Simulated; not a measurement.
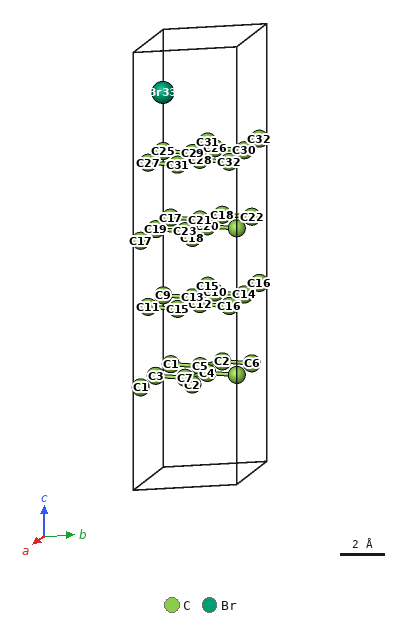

**Figure 1.** The structure as given in the input (ball-and-stick view of the cell of the calculation, with the vacuum cut short, seen slightly off an axis; atoms are numbered from 1 in the order of the input). An atom can appear more than once, as a periodic image.

Single-point calculation of C32Br (part 1 of 2)

System: C32Br (slab, 33 atoms in the cell).
Method: DFT PBE+D3(BJ), scalar-relativistic, plane waves, PAW, spin-polarised.

The structure derives from a Materials Project entry. It belongs to a series of runs on one base structure; here: Br at a bridge C-C site. Figures and captions count atoms from 1; the log counts them from 0 in places.

Input file:
```yaml
crystal:
  lattice:
    - [4.91219188, 0.0, 0.0]
    - [-2.45609594, 4.25412364, 0.0]
    - [0.0, 0.0, 32.554888077]
  atoms:
    - { symbol: C, position: [0.04168973, 0.08337946, 0.3071735334] }
    - { symbol: C, position: [0.04168973, 0.58337946, 0.3071735334] }
    - { symbol: C, position: [0.54168973, 0.08337946, 0.3071735334] }
    - { symbol: C, position: [0.54168973, 0.58337946, 0.3071735334] }
    - { symbol: C, position: [0.20831027, 0.41662054, 0.3071735334] }
    - { symbol: C, position: [0.20831027, 0.91662054, 0.3071735334] }
    - { symbol: C, position: [0.70831027, 0.41662054, 0.3071735334] }
    - { symbol: C, position: [0.70831027, 0.91662054, 0.3071735334] }
    - { symbol: C, position: [0.29168973, 0.08337946, 0.4159627323] }
    - { symbol: C, position: [0.29168973, 0.58337946, 0.4159627323] }
    - { symbol: C, position: [0.79168973, 0.08337946, 0.4159627323] }
    - { symbol: C, position: [0.79168973, 0.58337946, 0.4159627323] }
    - { symbol: C, position: [0.45831027, 0.41662054, 0.4159627323] }
    - { symbol: C, position: [0.45831027, 0.91662054, 0.4159627323] }
    - { symbol: C, position: [0.95831027, 0.41662054, 0.4159627323] }
    - { symbol: C, position: [0.95831027, 0.91662054, 0.4159627323] }
    - { symbol: C, position: [0.041617253, 0.0832383368, 0.5207863525] }
    - { symbol: C, position: [0.0416165771, 0.5832331542, 0.5207885989] }
    - { symbol: C, position: [0.5416210838, 0.0832383368, 0.5207863525] }
    - { symbol: C, position: [0.5416178172, 0.5832356344, 0.520786622] }
    - { symbol: C, position: [0.2083789162, 0.4167616632, 0.5207863525] }
    - { symbol: C, position: [0.2083821828, 0.9167643656, 0.520786622] }
    - { symbol: C, position: [0.708382747, 0.4167616632, 0.5207863525] }
    - { symbol: C, position: [0.7083834229, 0.9167668458, 0.5207885989] }
    - { symbol: C, position: [0.2916673948, 0.0833347897, 0.626219976] }
    - { symbol: C, position: [0.291649272, 0.5833390998, 0.6261082325] }
    - { symbol: C, position: [0.7916354875, 0.083270975, 0.6260589928] }
    - { symbol: C, position: [0.7916898278, 0.5833390998, 0.6261082325] }
    - { symbol: C, position: [0.4583326052, 0.4166652103, 0.626219976] }
    - { symbol: C, position: [0.458350728, 0.9166609002, 0.6261082325] }
    - { symbol: C, position: [0.9583645125, 0.416729025, 0.6260589928] }
    - { symbol: C, position: [0.9583101722, 0.9166609002, 0.6261082325] }
    - { symbol: Br, position: [0.875, 0.25, 0.7299471169], spin: 0.8 }
basis:
  ecutwfc: 600.0
  fft_grid_basis: typed
kpoints:
  mp_grid: { grid: [15, 15, 1] }
hamiltonian:
  xc: pbe
  dispersion: d3bj
  pseudopotentials: { kind: paw }
scf:
  occupations: { method: gaussian, width: 0.1 }
output:
  forces: true
  eigenvalues: true
  populations: true
  band_densities:
    - { e_range: [-2.0, -1.0] }
    - { e_range: [-1.0, -0.5] }
    - { e_range: [-0.5, -0.25] }
    - { e_range: [-0.25, 0.0] }
    - { e_range: [0.0, 0.25] }
    - { e_range: [0.25, 0.5] }
    - { e_range: [0.5, 1.0] }
    - { e_range: [1.0, 1.5] }
  band_residual_tolerance: 1.0e-05
  write_potential: true
  elf: true
  write_density: true
  volumetric_format: npy
efield:
  axis: 3
  dipole_correction: true
  ramp_width: 0.04
magnetization:
  spin_polarized: true
checkpoint:
  read: start.run
  write: ck
  compress: false
  write_wavefunctions: false
  write_every: 100000
```

Run on 4 threads of Intel Xeon (Sapphire Rapids), 32 GiB of memory available, shared host.

Run as:
```bash
dft run input.yaml --threads 4 --pin off --max-ram 8847MiB --backend cpu --events-out ev --progress --plain --runs-dir out
```

Output:
```
Warning: checkpoint.read: spin seed differs: saved 6b0c5978d01d…, current 7f9ef7824447…; the loaded state replaces the seed-built initial guess (but the starting_ns of a DFT+U solve that opens without the state's occupation matrices), so the run may converge into the producing seed's basin, or, where the symmetry group that follows from this deck's starting moments and starting_ns does not hold the saved magnetisation, lose that magnetisation at its first build. Where atoms have moved since the state was saved, this difference can also decide whether moments are moved with them. A self-consistent run of this deck without the state starts from its starting moments and, under a DFT+U term, its starting_ns
Engine: dft, x86_64-unknown-linux-gnu
Pseudopotentials: kind: paw
Pseudopotential: C, paw, valence charge 4, recommended cutoff 420 eV (normal), C.paw
Pseudopotential: Br, paw, valence charge 7, recommended cutoff 420 eV (normal), Br.paw
Functional definition: PBE
  parameter kappa = 0.804
  parameter beta = 0.06672455060314922
  exchange = pbe_x(kappa = kappa, mu = beta*pi^2/3)
  correlation = pbe_c(beta = beta)
Crystal: 33 atoms, lattice volume = 680.302 Å³
Basis set: ecut = 600 eV, 22595 PW (Γ), exchange–correlation on 80×80×540 points (8 copies of the dense FFT grid, shifted against one another)
Bands: 101, of which v1, the nominal top of the filled ones, is band 68 counted from 1 (67 counted from 0)
Symmetry: 4 space group operations
k-points: 64 of 225
Non-local potential: C, projectors of the file, l = 0: 2, l = 1: 2, l = 2: 1
Non-local potential: Br, projectors of the file, l = 0: 2, l = 1: 2, l = 2: 2
PAW form: soft (Blöchl's): semilocal exchange-correlation on the pseudo side does not see the compensation charge
PAW one-centre angular grid: C, 110 points (default); XC on 64 Gauss nodes
PAW one-centre angular grid: Br, 110 points (default); XC on 64 Gauss nodes
Initial density: read from a saved state, or passed on in memory by an earlier SCF of this step, an earlier step, the calling program or the single point that the run made first
Stability of the state it starts from, as read at its close in the collinear treatment: not read negative (Ritz values of 1 − χ₀K, real part plus size of imaginary part, from 0.75 to 0.91, by its mixing steps under the symmetry group of the SCF that read it); its run was given moments
Starting moments: Σ|m| = 0.8 μB on 1 of 33 sites; this step starts from the density that it was given
Initial wavefunctions: pseudopotential atomic-orbital guess
Functional: x = pbe(κ = 0.804, μ = 0.2195149727645171), c = pbe(β = 0.06672455060314922)
iter 1 solved again at ethr=1.21e-5 eV; its pass at ethr=3.10e-3 eV (dr2=1.63e-2 eV) is discarded
SCF iter   1: F=—  HF=-10816.610479 eV  |F-HF|=—  |Δ(HF+E_count)|=         —  Δρ=2.67e-4 (↑2.01e-4 ↓2.67e-4)  dr2=1.45e-2  dr2_m=3.43e-5  M=0.828 μB ∫|m|=0.834 μB  β_m=1.20  ethr=1.21e-5  p=-0.390 e·Å  D=-1.04e-1 V/Å  ΔV_dip=3.38 eV  dr2_dipole=2.23e-3  V_vac-E_F(+/−)=7.61/4.23 eV  ⟨swp⟩=9.5  Hψ=145223  notcnv=0  defer=216
efield: sawtooth ramp at fractional position 0.9800 (handed on by an earlier solve), width 0.0400; the density the first Hamiltonian is built on has a dipole p = -0.390 e·Å; the dipole correction subtracts the counter field D = -1.04e-1 V/Å, which shifts the + side's vacuum level by +3.38 eV against the − side's; the planar-averaged density in the ramp window peaks in size at 3.4e-8 e/Å³
preconditioner: auto → LDOS  [metal: Δε(μ)=0.007 eV  Ē_g=14.832 eV  σ=0.100 eV  W_gap=0.04  n_scr=110 (ndim 8)  ℏωp=16.5 eV  f_vac=0.512  D(μ)=7.67/eV (n_scr^D=14)]
spin=Collinear: LDOS preconditioning applied to the charge; magnetization (m = ρ↑ − ρ↓) channel mixes plain (no charge-response kernel on spin).
SCF iter   2: F=—  HF=-10816.608862 eV  |F-HF|=—  |Δ(HF+E_count)|=   1.62e-3  Δρ=1.90e-4 (↑1.77e-4 ↓1.90e-4)  dr2=7.41e-3  dr2_m=2.70e-6  M=0.823 μB ∫|m|=0.828 μB  β_m=0.59  ethr=1.07e-5  p=-0.388 e·Å  D=-1.03e-1 V/Å  ΔV_dip=3.36 eV  dr2_dipole=3.50e-4  V_vac-E_F(+/−)=7.61/4.25 eV  ⟨swp⟩=1.2  Hψ=14360  notcnv=0  defer=179
density mixer auto → msr1: a metal under ldos (density of states about μ 0.43 of a free-electron gas's, 110 screened modes)
SCF iter   3: F=—  HF=-10816.607274 eV  |F-HF|=—  |Δ(HF+E_count)|=   1.59e-3  Δρ=1.46e-4 (↑1.46e-4 ↓7.72e-5)  dr2=1.48e-3  dr2_m=3.86e-5  M=0.821 μB ∫|m|=0.827 μB  β_m=0.74  ethr=5.49e-6  p=-0.385 e·Å  D=-1.03e-1 V/Å  ΔV_dip=3.34 eV  dr2_dipole=1.55e-4  V_vac-E_F(+/−)=7.62/4.28 eV  ⟨swp⟩=2.0  Hψ=13499  notcnv=0  defer=180
SCF iter   4: F=—  HF=-10816.607288 eV  |F-HF|=—  |Δ(HF+E_count)|=   1.39e-5  Δρ=6.68e-5 (↑6.68e-5 ↓4.92e-5)  dr2=2.32e-4  dr2_m=1.03e-5  M=0.828 μB ∫|m|=0.834 μB  β_m=0.63  ethr=1.10e-6  p=-0.385 e·Å  D=-1.03e-1 V/Å  ΔV_dip=3.34 eV  dr2_dipole=2.99e-6  V_vac-E_F(+/−)=7.62/4.28 eV  ⟨swp⟩=2.0  Hψ=15725  notcnv=0  defer=183
SCF iter   5: F=—  HF=-10816.607248 eV  |F-HF|=—  |Δ(HF+E_count)|=   3.95e-5  Δρ=3.55e-5 (↑2.45e-5 ↓3.55e-5)  dr2=4.95e-5  dr2_m=4.39e-6  M=0.829 μB ∫|m|=0.835 μB  β_m=0.63  ethr=1.72e-7  p=-0.385 e·Å  D=-1.02e-1 V/Å  ΔV_dip=3.34 eV  dr2_dipole=1.47e-5  V_vac-E_F(+/−)=7.62/4.28 eV  ⟨swp⟩=2.6  Hψ=16895  notcnv=0  defer=185
SCF iter   6: F=—  HF=-10816.607387 eV  |F-HF|=—  |Δ(HF+E_count)|=   1.39e-4  Δρ=3.29e-5 (↑9.51e-6 ↓3.29e-5)  dr2=1.81e-5  dr2_m=2.36e-6  M=0.829 μB ∫|m|=0.835 μB  β_m=0.60  ethr=3.66e-8  p=-0.385 e·Å  D=-1.02e-1 V/Å  ΔV_dip=3.33 eV  dr2_dipole=3.87e-6  V_vac-E_F(+/−)=7.62/4.28 eV  ⟨swp⟩=2.6  Hψ=17473  notcnv=0  defer=187
SCF iter   7: F=—  HF=-10816.607388 eV  |F-HF|=—  |Δ(HF+E_count)|=   4.65e-7  Δρ=1.33e-5 (↑4.14e-6 ↓1.33e-5)  dr2=3.37e-6  dr2_m=3.81e-7  M=0.829 μB ∫|m|=0.834 μB  β_m=0.80  ethr=1.34e-8  p=-0.385 e·Å  D=-1.02e-1 V/Å  ΔV_dip=3.33 eV  dr2_dipole=2.17e-7  V_vac-E_F(+/−)=7.62/4.28 eV  ⟨swp⟩=2.4  Hψ=15619  notcnv=0  defer=187
SCF iter   8: F=—  HF=-10816.607388 eV  |F-HF|=—  |Δ(HF+E_count)|=   2.56e-7  Δρ=4.34e-6 (↑3.77e-6 ↓4.34e-6)  dr2=1.68e-6  dr2_m=2.96e-8  M=0.828 μB ∫|m|=0.834 μB  β_m=0.66  ethr=2.49e-9  p=-0.385 e·Å  D=-1.02e-1 V/Å  ΔV_dip=3.33 eV  dr2_dipole=6.64e-8  V_vac-E_F(+/−)=7.62/4.29 eV  ⟨swp⟩=2.6  Hψ=16845  notcnv=0  defer=187
SCF iter   9: F=—  HF=-10816.607387 eV  |F-HF|=—  |Δ(HF+E_count)|=   3.39e-7  Δρ=3.11e-6 (↑1.08e-6 ↓3.11e-6)  dr2=8.75e-8  dr2_m=2.25e-8  M=0.828 μB ∫|m|=0.834 μB  β_m=0.71  ethr=7.41e-11  p=-0.385 e·Å  D=-1.02e-1 V/Å  ΔV_dip=3.33 eV  dr2_dipole=7.16e-10  V_vac-E_F(+/−)=7.62/4.29 eV  ⟨swp⟩=51.3  Hψ=177387  notcnv=0
SCF iter  10: F=—  HF=-10816.607388 eV  |F-HF|=—  |Δ(HF+E_count)|=   4.49e-8  Δρ=6.94e-7 (↑4.91e-7 ↓6.94e-7)  dr2=2.25e-8  dr2_m=1.35e-9  M=0.828 μB ∫|m|=0.834 μB  β_m=0.73  ethr=6.48e-11  p=-0.385 e·Å  D=-1.02e-1 V/Å  ΔV_dip=3.33 eV  dr2_dipole=7.04e-9  V_vac-E_F(+/−)=7.62/4.29 eV  ⟨swp⟩=32.2  Hψ=126101  notcnv=0
SCF iter  11: F=-10816.607388 eV  HF=-10816.607388 eV  |F-HF|=1.74e-9  |Δ(HF+E_count)|=   9.64e-9  Δρ=3.71e-7 (↑1.91e-7 ↓3.71e-7)  dr2=4.29e-9  dr2_m=2.61e-10  M=0.828 μB ∫|m|=0.834 μB  ethr=1.66e-11  p=-0.385 e·Å  D=-1.02e-1 V/Å  ΔV_dip=3.33 eV  dr2_dipole=2.14e-9  V_vac-E_F(+/−)=7.62/4.29 eV  ⟨swp⟩=28.6  Hψ=113528  notcnv=0
SCF 1 converged in 11 iterations: F = -10816.607388 eV  dr2 = 4.29e-9
  greatest PAW one-centre occupation: 0.924 electrons in one spin orbital (limit 2), on the Br atom at site 32 (counted from 0), in its partial waves of l = 0
```

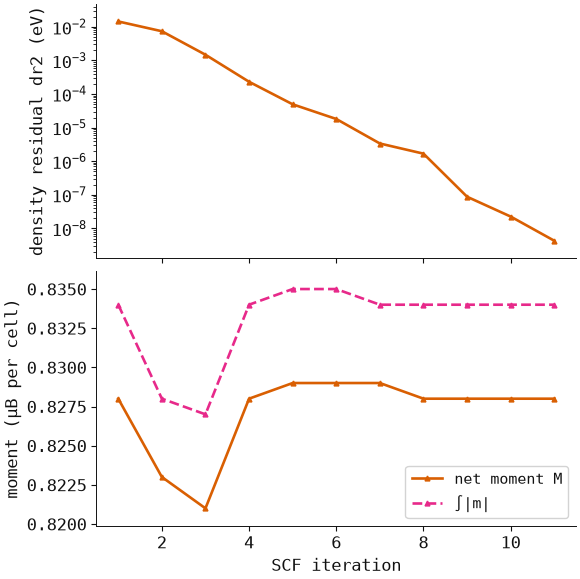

**Figure 2.** Convergence of the self-consistent field: density residual dr2 and magnetic moment against the SCF iteration. The residual falls at every step. The net moment stays at 0.8 μB per cell.

```
solved again in the potential of the output density, not every published eigenvalue holds within its bar: in spin ↑, 266 eigenvalues moved, the lowest at band 78; the one that moved furthest (k=45, band 92), published at 7.367 eV, moved by -0.0030 eV, against a bar of 0.0010 eV; in spin ↓, 262 eigenvalues moved, the lowest at band 78; the one that moved furthest (k=45, band 92), published at 7.369 eV, moved by -0.0030 eV, against a bar of 0.0010 eV (bands and k-points counted from 0; bands.shift_under_output_density.table_levels in the report). At each k-point, in each spin channel, the i-th published eigenvalue, in ascending order, is compared with the i-th on the output side: "moved" is said of an eigenvalue by its index, where the two differ by more than its bar. The level there was still moving when the self-consistency loop ended, or the two rows pair different levels: a move about equal to the distance to the next published one (band + 1 or band - 1 at that k-point) is a sign that the rows do. An eigenvalue that was not read stands at or over a band that did not come within the tolerance in that solve, or its shift or its bar came out as no number: whether it is settled is not known. No published value changes. The table publishes no pair of band edges (a metal's, for one, or one whose gap the smearing's tails bridge, one under two Fermi levels, one with no empty band)
WARN: The output density's exchange-correlation potential varies sharply where the density is thin. Do not read a vacuum level from v_tot or v_xc, or from such a field of the output density. On a cell that repeats whose density bears no net charge and no dipole along the vacuum's axis use v_es (v_loc + v_h of the components); under efield.dipole_correction with no amplitude use v_es + v_field, which holds any external_charges[].barrier, or the levels of the report's work_function block, which leave it out; under a non-zero efield.amplitude the vacuum is tilted and has no level; on a cell that repeats and bears such a dipole with no correction it is tilted too, and efield.dipole_correction with no amplitude gives each side of its ramp a level where efield: is served; in a cell that repeats whose density bears a net charge (total_charge, or a fill off its count) it is curved and has none; of a slab under crystal.periodic whose density bears no net charge use v_es, which has a level on each side, short of where the two are joined; of another it falls or rises all the way out and has none; of a slab beside external_charges read slab_vacuum_level instead, which it has where they leave it neutral. The grid or the basis barely resolves most such structure, and the values can differ between equally converged runs; as a rule a tighter scf.convergence.dr2_threshold does not remove it. Where the density itself ripples (under the LDA too) a higher basis.ecutwfc lessens it. The files hold the spikes' plane waves up to the density's cutoff. Files: v_tot_of_output_density and the like, and their columns of v_z.tsv (output.write_potential); v_xc_of_output_density and the like, and their columns of v_comp_z.tsv (output.write_potential_components). Measured: with its Gaussian average of σ = 0.25 Å subtracted twice, the exchange-correlation potential is over 0.1 eV at 795 of the grid points where the equally averaged density (valence and model cores) is under 1e-3 e/Å³, and 0.485 eV at the most among them, at an averaged density of 9.9e-10 e/Å³. The input density's (outcome.potential() and, of a run that writes arrays, v_tot and v_xc) is over 0.1 eV, so measured, at 463 points of its own thin density, 0.392 eV at the most. See output.write_potential in the manual, Limitations
SCF converged after 11 iterations
the last check of whether an eigenvalue changes by more than its tolerance under the output density was not made (no_room)
Magnetization: 0.8283 μB (67.9141 up, 67.0859 down)
Absolute magnetization: 0.8309 μB (∫|ρ↑−ρ↓|, with the PAW one-centre terms)
Spin contamination: 0.0085 ħ² per cell (⟨S²⟩ above its minimum at these occupations)
Per-site moments (μB) at R_I (Å): [(2.1215913885363483e-6, 0.5847801119519418), (2.133391335583299e-6, 0.5847801119519419), (2.121591388517159e-6, 0.5847801119519418), (2.1013231587113544e-6, 0.5847801119519419), (2.1215913885165307e-6, 0.5847801119519418), (2.10132315873268e-6, 0.5847801119519419), (2.121591388523663e-6, 0.5847801119519418), (2.1333913355986225e-6, 0.5847801119519419), (8.490597093201325e-6, 0.5847801119519418), (8.460643792982637e-6, 0.5847801119519419), (9.254658057057459e-6, 0.5847801119519418), (8.460643792982512e-6, 0.5847801119519419), (8.490597093203905e-6, 0.5847801119519418), (8.46064379298543e-6, 0.5847801119519419), (9.254658057069929e-6, 0.5847801119519418), (8.460643792994005e-6, 0.5847801119519419), (5.727707226302536e-5, 0.584763267976864), (6.000571055910803e-5, 0.584763267976864), (5.727707226301771e-5, 0.5847632679768642), (3.1896715806703246e-5, 0.5847721657476608), (5.7277072263026374e-5, 0.584763267976864), (3.189671580669706e-5, 0.5847721657476606), (5.7277072263028766e-5, 0.584763267976864), (6.000571055911097e-5, 0.584763267976864), (0.0008103263991856199, 0.5849368891598112), (0.0008572129413567572, 0.5848529439056466), (0.0021029288117682, 0.5848529439056467), (0.0008572129413567649, 0.5848529439056471), (0.000810326399185621, 0.5849368891598112), (0.0008572129413567663, 0.5848529439056469), (0.0021029288117682004, 0.5848529439056466), (0.0008572129413567682, 0.5848529439056467), (0.7164593397369736, 1.4254521443904964)]
Free energy (F): -10816.607388 eV
Harris-Foulkes:  -10816.607388 eV  (|F-HF|=1.74e-9)
Internal energy: -10816.569955 eV  (E = F + TS)
E sigma→0 (E₀):  -10816.588671 eV
Entropy (-TS):   -0.037433 eV (-1.134 meV/atom)
Fermi energy:    -0.353150 eV
Dipole field:    D = -0.102410 V/Å  (p = -0.385018 e·Å, saw-weighted, corrected)
Work function:   Φ+ = 7.6187 eV   Φ− = 4.2847 eV
```

Timing: the run behind this (33 atoms in its input) took 13 min (wall time) on 4 threads of Intel Xeon Platinum 8488C (Sapphire Rapids). The machine was shared, so the time is rough. The program was a development build.
